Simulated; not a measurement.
Single-point calculation of TiAl

- system: TiAl (Amm2, 2 atoms in the cell)
- method: DFT PBE, scalar-relativistic, plane waves, PAW, no spin polarisation

The structure derives from a Materials Project entry. It belongs to a series of runs on one base structure; here: atom 1 (Ti) moved by (-0.300, -0.300) A along y and z. Figures and captions count atoms from 1; the log counts them from 0 in places.

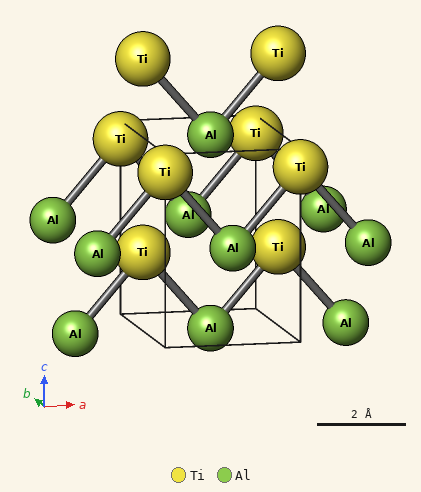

Figure 1. The structure as given in the input (ball-and-stick view of the cell 2 times as large as that of the calculation, set on its symmetry axes, seen slightly off an axis; bonded neighbours outside the cell are drawn too). Near neighbours in the crystal (not all of them lie inside the picture): Ti has 2 Al at 2.42 Å; Al has 2 Ti at 2.42 Å.

Input:
```yaml
crystal:
  lattice:
    - [3.179064, 0.0, 0.0]
    - [0.0, 3.179064, 0.0]
    - [0.0, 0.0, 3.179064]
  atoms:
    - { symbol: Ti, position: [0.0, -0.0943673987, -0.0943673987] }
    - { symbol: Al, position: [0.5, 0.5, 0.5] }
basis:
  ecutwfc: 420
kpoints:
  mp_grid: { grid: [16, 16, 16] }
hamiltonian:
  xc: pbe
scf:
  occupations: { method: gaussian, width: 0.15 }
output:
  forces: true
  stress: true
  eigenvalues: true
```

Hardware: 1 thread of an x86-64 CPU, shared host.

The program's output:
```
Engine: dft, x86_64-unknown-linux-gnu
Pseudopotentials: kind: paw
Pseudopotential: Ti, paw, valence charge 12, recommended cutoff 420 eV (normal), Ti.paw
Pseudopotential: Al, paw, valence charge 3, recommended cutoff 420 eV (normal), Al.paw
Functional definition: PBE
  parameter kappa = 0.804
  parameter beta = 0.06672455060314922
  exchange = pbe_x(kappa = kappa, mu = beta*pi^2/3)
  correlation = pbe_c(beta = beta)
Crystal: 2 atoms, lattice volume = 32.129 Å³
Basis set: ecut = 420 eV, 619 PW (Γ), exchange–correlation on 48×48×48 points (8 copies of the dense FFT grid, shifted against one another)
Bands: 12, of which v1, the nominal top of the filled ones, is band 8 counted from 1 (7 counted from 0)
Symmetry: 4 space group operations
Space group: Amm2 (ITA 38), of the structure as read, at distance tolerance 3.2e-5 Å
k-points: 657 of 4096 (time reversal used)
Non-local potential: Ti, projectors of the file, l = 0: 3, l = 1: 2, l = 2: 3, l = 3: 1
Non-local potential: Al, projectors of the file, l = 0: 2, l = 1: 2, l = 2: 1
PAW form: soft (Blöchl's): semilocal exchange-correlation on the pseudo side does not see the compensation charge
PAW one-centre angular grid: Ti, 590 points (default); XC on 64 Gauss nodes
PAW one-centre angular grid: Al, 110 points (default); XC on 64 Gauss nodes
Initial density: superposition of atomic densities (neutral atoms: chi_scale 0, normalization atom), corrected by the library's trained network
Initial wavefunctions: pseudopotential atomic-orbital guess
Functional: x = pbe(κ = 0.804, μ = 0.2195149727645171), c = pbe(β = 0.06672455060314922)
SCF iter   1: F=—  HF=-3037.094629 eV  |F-HF|=—  |Δ(HF+E_count)|=         —  Δρ=6.41e-3  dr2=1.71e-2  ethr=1.77e-3  ⟨swp⟩=5.0  Hψ=40750  notcnv=0
preconditioner: auto → none  [metal: Δε(μ)=0.003 eV  Ē_g=5.274 eV  σ=0.150 eV  W_gap=0.01  n_scr=6 (ndim 8)  ℏωp=17.3 eV  f_vac=0.000  D(μ)=2.55/eV (n_scr^D=26)  sad-step TF]
SCF iter   2: F=—  HF=-3037.092458 eV  |F-HF|=—  |Δ(HF+E_count)|=   2.17e-3  Δρ=4.03e-3  dr2=7.84e-3  ethr=1.14e-4  ⟨swp⟩=1.0  Hψ=13140  notcnv=0
SCF iter   3: F=—  HF=-3037.090690 eV  |F-HF|=—  |Δ(HF+E_count)|=   1.77e-3  Δρ=4.28e-4  dr2=4.50e-5  ethr=5.23e-5  ⟨swp⟩=2.1  Hψ=9494  notcnv=0
SCF iter   4: F=—  HF=-3037.090679 eV  |F-HF|=—  |Δ(HF+E_count)|=   1.13e-5  Δρ=1.58e-4  dr2=6.82e-6  ethr=3.00e-7  ⟨swp⟩=2.1  Hψ=12021  notcnv=0
SCF iter   5: F=—  HF=-3037.090676 eV  |F-HF|=—  |Δ(HF+E_count)|=   2.32e-6  Δρ=5.24e-5  dr2=4.92e-7  ethr=4.55e-8  ⟨swp⟩=2.4  Hψ=11260  notcnv=0
SCF iter   6: F=-3037.090676 eV  HF=-3037.090676 eV  |F-HF|=1.28e-8  |Δ(HF+E_count)|=   1.48e-7  Δρ=9.56e-6  dr2=1.92e-8  ethr=6.67e-10  ⟨swp⟩=5.2  Hψ=34085  notcnv=0
SCF 1 converged in 6 iterations: F = -3037.090676 eV  dr2 = 1.92e-8
  greatest PAW one-centre occupation: 0.999 electrons in one spin orbital (limit 2), on the Ti atom at site 0 (counted from 0), in its partial waves of l = 0
```

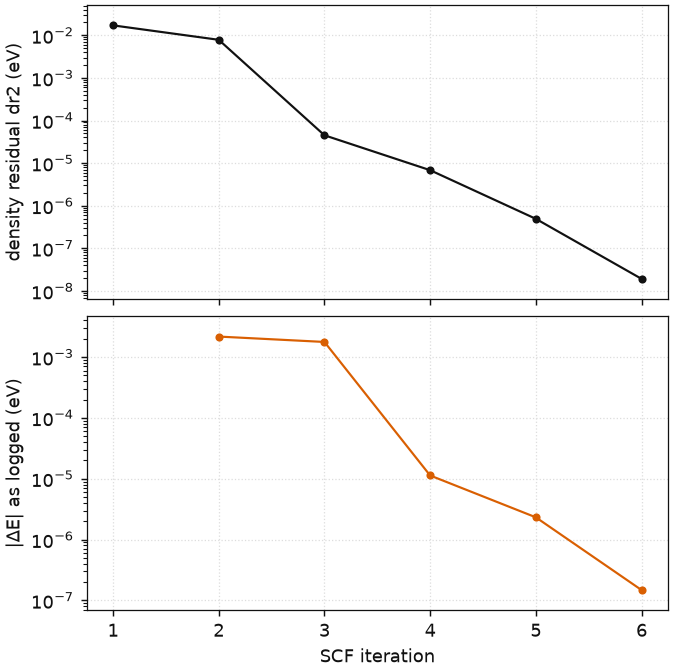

Figure 2. Convergence of the self-consistent field: density residual dr2 and size of the energy change against the SCF iteration. The residual falls at every step.

```
SCF converged after 6 iterations
Free energy (F): -3037.090676 eV
Harris-Foulkes:  -3037.090676 eV  (|F-HF|=1.28e-8)
Internal energy: -3037.061917 eV  (E = F + TS)
E sigma→0 (E₀):  -3037.076297 eV
Entropy (-TS):   -0.028759 eV (-14.380 meV/atom)
Fermi energy:    11.349671 eV
--- Per-component energies (eV) ---
  E_band       = -162.703792
  E_kinetic    = 298.219102
  E_local      = -1033.935199  (includes V_loc(G=0)·N_el)
  E_nonlocal   = 20.141076
  E_hartree    = 440.499776
  E_xc         = -138.143794
  E_vxc        = -152.117193  (∫ρ·V_xc dr)
  E_paw        = -1516.084874  (= ΣΔE_a)
  E_vpaw       = -176.014299  (= ΣTr[D̂ρ^β])
  E_aug_tail   = 0.000130  (compensation charges beyond the density's cutoff)
  E_ewald      = -1107.758134
  E_smearing   = -0.028759  (= −TS)
  E_closure    = -0.000000  (closes the sum)
  Σ components = -3037.090676   (vs F -3037.090676, Δ=0.00e0)
--- Forces (eV/Å), atoms counted from 1 ---
  atom   1  Ti     0.00000000     2.23848640     2.23848640
  atom   2  Al     0.00000000    -2.23847187    -2.23847187
  max |Σ_I F_I| component: 1.45e-5 eV/Å
--- Stress (GPa, compression-positive) ---
       11.770806       0.000000      -0.000000
        0.000000       6.420208       7.108704
        0.000000       7.108704       6.420208
  P = ⅓ Tr σ = 8.2037 GPa (82.037 kbar)
--- Band table (eV; the first three rows and the last of 657) ---
  k-point 0: bands = ["-45.4088", "-21.6547", "-21.6449", "-21.6085", "2.2217", "9.8149", "9.8488", "12.9020", "13.1673", "13.2917", "16.0578", "16.0715"]
  k-point 1: bands = ["-45.4083", "-21.6580", "-21.6443", "-21.6113", "2.2838", "9.8072", "9.8570", "12.8423", "13.0792", "13.2578", "15.7657", "16.2150"]
  k-point 2: bands = ["-45.4066", "-21.6703", "-21.6426", "-21.6163", "2.4687", "9.7065", "9.9304", "12.6493", "12.8567", "13.2202", "15.1423", "16.5962"]
  k-point 656: bands = ["-45.3650", "-21.7827", "-21.7767", "-21.7361", "8.2485", "8.3287", "8.4571", "12.0772", "14.1714", "14.1764", "14.1940", "14.3573"]
```

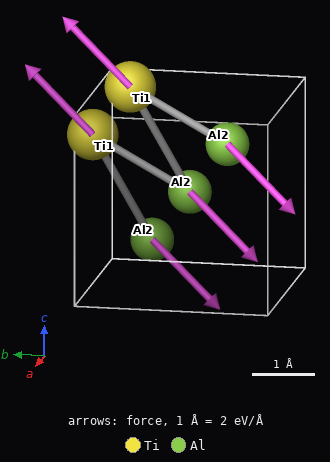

Figure 3. Forces on the atoms as pink arrows (ball-and-stick view of the cell of the calculation, seen at an oblique angle; bonded neighbours outside the cell are drawn too; atoms are numbered from 1 in the order of the input). The largest act on Ti1 (3.17 eV/Å); Al2 (3.17 eV/Å). The geometry is not a stationary point of this energy.

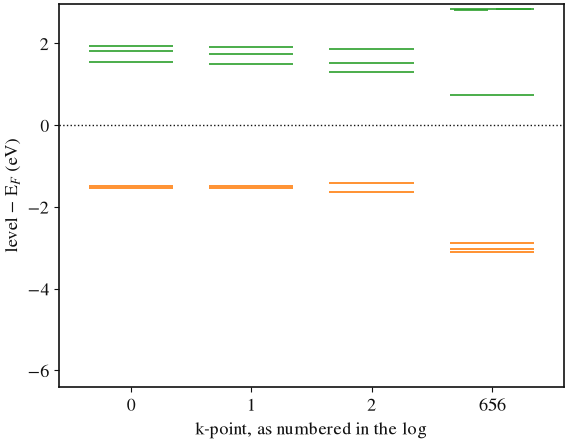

Figure 4. Kohn–Sham levels near the Fermi level (dotted) at the few k-points that the log prints; levels within 0.02 eV of each other stand side by side. The system is metallic on the full mesh.

Key numbers:

| quantity | value |
| --- | --- |
| outcome | converged |
| space group (tolerance 0.01 Å) | Amm2 (38) |
| electrons treated | 15 |
| free energy | −3037.0907 eV |
| Fermi energy | 11.350 eV |
| gap on the k-point mesh | none (metallic) |
| pressure | 8.20 GPa |
| largest force (length of the vector) | 3.166 eV/Å |
| wall time | 13 s |
| peak memory | 0.65 GiB |
